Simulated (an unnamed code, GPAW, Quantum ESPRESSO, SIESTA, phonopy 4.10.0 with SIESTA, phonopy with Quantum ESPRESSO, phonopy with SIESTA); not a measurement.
# ZrC (Fm-3m): bases and programs for finite displacements, part 2 of 2

How far do programs and bases agree on the phonons of ZrC (Fm-3m)?

Quantum ESPRESSO 7.5; DFT PBEsol, plane waves, GBRV ultrasoft pseudopotentials (first level; the others are named where they enter).

So far, highest frequency (cm⁻¹): step 5 (force constants by phonopy, Quantum ESPRESSO PBEsol (own …) 665.

The database entry behind the starting cell differs from later determinations by our own check (an axis about 0.7 % long against later determinations), so it need not match the best structure at ambient conditions.

## Step 8: Force constants by phonopy, SIESTA PBEsol DZP (own cell)

Level of this step: DFT PBEsol, numerical atomic orbitals (DZP), PseudoDojo norm-conserving pseudopotentials converted to PSML (phonopy 4.10.0 with SIESTA).

The input, phonons.py:

```python
import numpy as np
import phonopy

ph = phonopy.load('phonopy_disp.yaml', produce_fc=False, is_nac=False)
f = np.load('forces.npy')
ph.forces = f - f.mean(axis=1, keepdims=True)
ph.produce_force_constants()
ph.symmetrize_force_constants()
ph.run_mesh([2, 2, 2], is_gamma_center=True)
for q, w, x in zip(ph.mesh.qpoints, ph.mesh.weights, ph.mesh.frequencies):
    print('q', np.round(q, 4), 'weight', w, 'THz', np.round(x, 3))
ph.run_mesh([15, 15, 15], is_gamma_center=True)
ph.run_thermal_properties(temperatures=[100, 300], cutoff_frequency=0.05)
for t, F, S, C in zip(*ph.thermal_properties.thermal_properties):
    print(f'T {t:.0f} K  F {F:.3f} kJ/mol  S {S:.3f} J/K/mol  Cv {C:.3f} J/K/mol')
```

The run is started by

```sh
python phonons.py
```

What it wrote:

```text
q [0. 0. 0.] weight 1 THz [ 0.     0.     0.    13.963 13.963 13.963]
q [-0.5  0.   0. ] weight 4 THz [ 5.913  5.913 10.079 16.357 16.357 20.267]
q [-0.5 -0.5  0. ] weight 3 THz [ 6.511  6.511  8.209 14.611 14.611 16.589]
T 100 K  F 13.724 kJ/mol  S 5.057 J/K/mol  Cv 11.913 J/K/mol
T 300 K  F 10.016 kJ/mol  S 31.880 J/K/mol  Cv 37.070 J/K/mol
```

Worked out from the results:

```yaml
mean_frequency: 386.1 cm⁻¹
debye_temperature_second_moment: 781 K
logarithmic_mean_frequency: 346.4 cm⁻¹
highest_optical_zone_centre_mode_no_lo_to_term: 465.8 cm⁻¹
lowest_optical_zone_centre_mode: 465.8 cm⁻¹
lowest_mode_on_the_q_mesh_acoustic_ones_at_the_zone_centre_apart: 197.2 cm⁻¹
zero_point_energy_per_atom: 71.8 meV
heat_capacity_at_300_k: 18.54 J/(mol atoms K)
vibrational_entropy_at_300_k: 15.95 J/(mol atoms K)
```

No LO-TO term; unit eigenvectors of the mass-weighted matrix. Modes at Γ, with each element's share of the kinetic energy:

```csv
mode,frequency (cm⁻¹),symmetry,Zr %,C %
1,0.0,T1u,88,12
2,0.0,T1u,88,12
3,0.0,T1u,88,12
4,465.8,T1u,12,88
5,465.8,T1u,12,88
6,465.8,T1u,12,88
```

Frequencies (cm⁻¹) at each irreducible wavevector; negative means imaginary. Frequencies by wavevector:

```csv
q (fractions),star,mode 1,mode 2,mode 3,mode 4,mode 5,mode 6
0 0 0,1,0,0,0,465.8,465.8,465.8
-0.5 0 0,4,197.2,197.2,336.2,545.6,545.6,676
-0.5 -0.5 0,3,217.2,217.2,273.8,487.4,487.4,553.4
```

Phonopy, no LO-TO term. Phonon branches along the path, in cm⁻¹:

```csv
point,branch 1,branch 2,branch 3,branch 4,branch 5,branch 6
Γ,0,0,0,466,466,466
X,217,217,274,487,487,553
U,208,261,268,504,554,568
jump to K,208,261,268,504,554,568
Γ,0,0,0,466,466,466
L,197,197,336,546,546,676
W,231,257,257,522,555,555
X,217,217,274,487,487,553
```

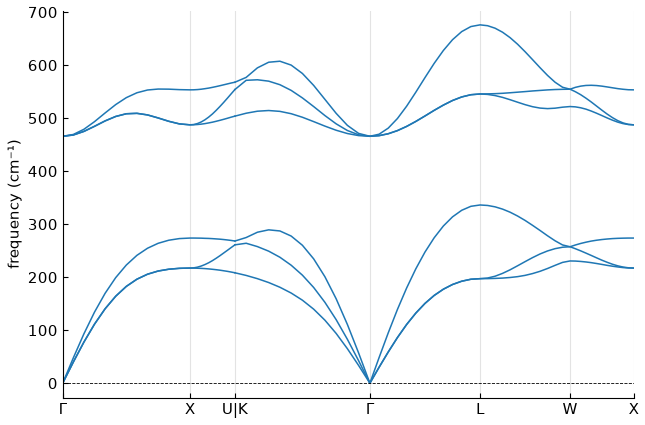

Phonon branches along the path.

The phonon density of states has structure finer than the step of the table below, so its rows give means over 50 cm⁻¹, whole bins alone (the curve runs from -10 to 705 cm⁻¹). Peaks (cm⁻¹: height): C 516.3: 0.0449; Zr 205.9: 0.0348, 273.4: 0.0212.

Phonopy on the run's constants, 21x21x21 mesh, Gaussian sigma 5.1 cm-1. Phonon density of states against wavenumber; means over each step; values in 1/cm⁻¹/cell:

```csv
wavenumber (cm⁻¹),C,Zr
50,3.1e-5,2.6e-4
100,1.0e-4,0.00120
150,2.2e-4,0.00513
200,2.4e-4,0.0253
250,8.7e-5,0.0155
300,3.1e-5,0.0112
350,2.4e-7,6.7e-4
400,0,0
450,3.7e-4,4.0e-5
500,0.0227,4.5e-4
550,0.0232,1.6e-4
600,0.00963,4.5e-5
650,0.00336,6.0e-6
```

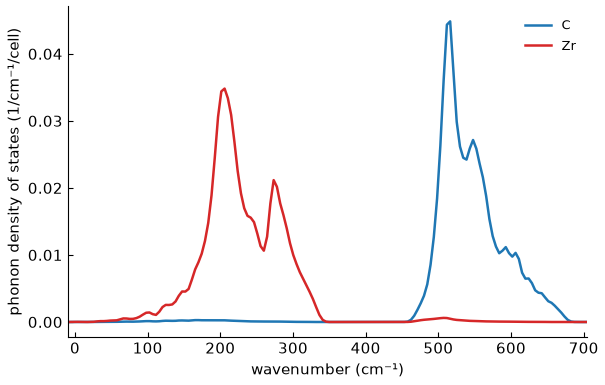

Phonon density of states, plotted against wavenumber.

Harmonic thermodynamic functions per atom, summed by phonopy over a mesh off the zone centre; melting is ignored. Thermodynamic functions:

| T (K) | F_vib (meV/atom) | S (J/mol-atom/K) | C_V (J/mol-atom/K) |
| --- | --- | --- | --- |
| 0 | 71.8 | 0 | 0 |
| 50 | 71.77 | 0.305 | 1.154 |
| 100 | 71.11 | 2.537 | 5.96 |
| 200 | 65.05 | 9.323 | 13.97 |
| 300 | 51.88 | 15.95 | 18.54 |
| 400 | 32.31 | 21.65 | 20.91 |
| 500 | 7.31 | 26.47 | 22.21 |
| 600 | -22.31 | 30.59 | 22.99 |
| 700 | -55.91 | 34.17 | 23.48 |
| 800 | -93 | 37.33 | 23.81 |
| 900 | -133.2 | 40.15 | 24.04 |
| 1000 | -176.1 | 42.69 | 24.2 |

The highest mode goes from 665 cm⁻¹ in the first level to 676 cm⁻¹, in a cell 1.1 % smaller, which alone would push it that way.

## Step 9: Side by side: Quantum ESPRESSO PBEsol GBRV ultrasoft 45 (own cell) and SIESTA PBEsol DZP (own cell)

Modes are matched by rank at each shared wavevector, so modes of unlike symmetry can be paired where their order differs.

Numbers from this step:

```yaml
root_mean_square_difference: 14.34 cm⁻¹
largest_difference: 22.57 cm⁻¹
root_mean_square_difference_on_the_path: 12 cm⁻¹
largest_difference_on_the_path: 22.5 cm⁻¹
```

The 12 of 15 modes that differ most. Frequencies side by side:

```
q (reciprocal lattice)  mode  Quantum ESPRESSO PBEsol GBRV ultrasoft 45 (own cell) (cm⁻¹)  SIESTA PBEsol DZP (own cell) (cm⁻¹)
                 0 0 0     4                                                        443.2                                465.8
                 0 0 0     5                                                        443.2                                465.8
                 0 0 0     6                                                        443.2                                465.8
              -0.5 0 0     1                                                        189.9                                197.2
              -0.5 0 0     2                                                        189.9                                197.2
              -0.5 0 0     3                                                        328.9                                336.2
              -0.5 0 0     4                                                        528.9                                545.6
              -0.5 0 0     5                                                        528.9                                545.6
              -0.5 0 0     6                                                        665.4                                  676
           -0.5 -0.5 0     4                                                        470.3                                487.4
           -0.5 -0.5 0     5                                                        470.3                                487.4
           -0.5 -0.5 0     6                                                        543.8                                553.4
```

Lines: Quantum ESPRESSO PBEsol GBRV ultrasoft 45 (own cell). Phonon branches along the path, in cm⁻¹:

```
point  branch 1  branch 2  branch 3  branch 4  branch 5  branch 6
    Γ         0         0         0       443       443       443
    X       214       214       269       470       470       544
    U       204       256       263       487       540       556
    K       204       256       263       487       540       556
    Γ         0         0         0       443       443       443
    L       190       190       329       529       529       665
    W       225       252       252       506       542       542
    X       214       214       269       470       470       544
```

The same for SIESTA PBEsol DZP (own cell):

(Unchanged from step 8.)

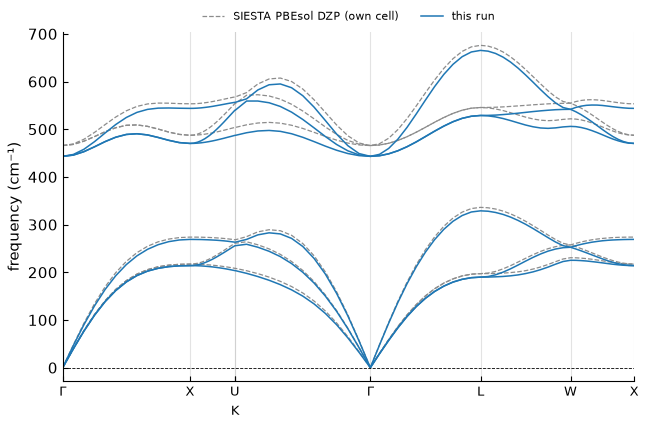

Phonon branches along the path; dashed: SIESTA PBEsol DZP (own cell).

Differences on the mesh leave out the acoustic modes at Γ and count each listed wavevector once.

The largest difference on the solved modes is 22.6 cm⁻¹, 3.4 % of the first level's highest frequency, between 443 and 466 cm⁻¹ as paired by rank.

## Step 10: Forces on displaced supercells, GPAW LDA dzp

Atomic orbitals (dzp) on a grid make a smaller and less complete basis than plane waves.

This step: DFT LDA, scalar-relativistic, numerical atomic orbitals (dzp), GPAW PAW setups (GPAW 26.7.0).

The input, forces.py:

```python
import os
import numpy as np
from ase.io import read, write
from gpaw import GPAW, FermiDirac
from glob import glob
from ase.parallel import parprint, world

def calculator(label):
    return GPAW(mode='lcao', basis='dzp', h=0.14, xc='LDA', kpts={'size': (7, 7, 7), 'gamma': True},
                occupations=FermiDirac(0.1), convergence={'density': 1e-7}, maxiter=200, txt=label + '.txt')

forces = []
for name in sorted(glob('POSCAR-*')):
    atoms = read(name, format='vasp')
    atoms.calc = calculator(name.replace('POSCAR', 'disp'))
    forces.append(atoms.get_forces())
    parprint(name, 'energy', round(atoms.get_potential_energy(), 6), 'eV  largest force', round(float(abs(forces[-1]).max()), 5), 'eV/A', flush=True)
if world.rank == 0:
    np.save('forces.npy', np.array(forces))
```

The input, POSCAR:

```
Zr C 
 1.0000000000000000
    -2.3341907000000006    0.0000000000000000    2.3341907000000011
     0.0000000000000000    2.3341907000000011    2.3341907000000011
    -2.3341907000000006    2.3341907000000011    0.0000000000000000
 Zr  C  
   1   1
Direct
  0.4999999999999999  0.5000000000000001  0.4999999999999999
  0.0000000000000000  0.0000000000000000 -0.0000000000000000
```

The input, displace.py:

```python
import phonopy
from phonopy.interface.calculator import read_crystal_structure, write_supercells_with_displacements

cell, info = read_crystal_structure('POSCAR', interface_mode='vasp')
ph = phonopy.Phonopy(cell, supercell_matrix=[2, 2, 2], primitive_matrix='P')
ph.generate_displacements(distance=0.03)
write_supercells_with_displacements('vasp', ph.supercell, ph.supercells_with_displacements)
ph.save('phonopy_disp.yaml')
print(len(ph.supercells_with_displacements), 'displaced supercells of', len(ph.supercell), 'atoms')
```

The run is started by

```sh
python displace.py
mpirun -n 4 gpaw python forces.py
```

What it wrote:

```text
POSCAR-001 energy -158.975425 eV  largest force 0.38206 eV/A
```

The run was cut off at its time limit.

The time allotted to this level ran out, so this level gives no phonons.

## Step 11: The ladder

Results are set side by side.

No LO-TO term in any row. Ladder, by row:

```
                                               level  volume (Å³/atom)  highest (cm⁻¹)  mean of the real modes (cm⁻¹)  deepest imaginary point, path included (cm⁻¹; 0: none)  zero-point energy (eV/cell)  supercell
Quantum ESPRESSO PBEsol GBRV ultrasoft 45 (own cell)             12.72           665.4                          375.7                                                       0                       0.1398      2x2x2
                        SIESTA PBEsol DZP (own cell)             12.58             676                          386.1                                                       0                       0.1436      2x2x2
```

The highest mode spans 665.4 to 676.0 cm⁻¹ over the rows.

## Step 12: Results

```yaml
space_group_after_relaxation: Fm-3m
highest_optical_zone_centre_mode_no_lo_to_term_first_level: 443.2 cm⁻¹
lowest_mode_on_the_q_mesh_acoustic_ones_at_the_zone_centre_apart_first_level: 189.9 cm⁻¹
zero_point_energy_per_atom_first_level: 69.9 meV
heat_capacity_at_300_k_first_level: 18.8 J/(mol atoms K)
highest_frequency_quantum_espresso_pbesol_gbrv_ultrasoft_45_own_cell: 665.4 cm⁻¹
highest_frequency_siesta_pbesol_dzp_own_cell: 676 cm⁻¹
```

Each in its own relaxed cell, SIESTA PBEsol DZP misses Quantum ESPRESSO PBEsol GBRV ultrasoft 45 by 2.2 % of its highest frequency (root mean square). With Quantum ESPRESSO PBEsol, ZrC is stable on the wavevectors solved, and its spectrum reaches 665 cm⁻¹. Where modes are paired by rank, a crossing of modes can hide larger changes than these shares show. No phonons were obtained from GPAW LDA dzp. These are harmonic frequencies at zero temperature: anharmonic shifts and linewidths and thermal expansion are left out. In a metal the frequencies hang on the k mesh and the smearing, most of all near Kohn anomalies. The unnamed code's run uses PAW files made for PBE under another functional. The q mesh stands for a supercell only 6.6 Å across, so branches between the solved wavevectors are rough. The electrons are smeared by 0.1 eV in the forces, which acts like an electron temperature; in a metal or semimetal, modes can move by several per cent with it and with the k mesh.

[Host names and launcher messages were left out of these logs when they were recorded.]

[Logs are printed without paths, hosts, clocks, repeated set-up lines and the standing remarks that a program may print on its own settings, such as how far it seeks lower states.]

[Hosts, paths, dates, database ids (printed as entryN), source tags and the programs' standing remarks are cut or masked in the printed files.]
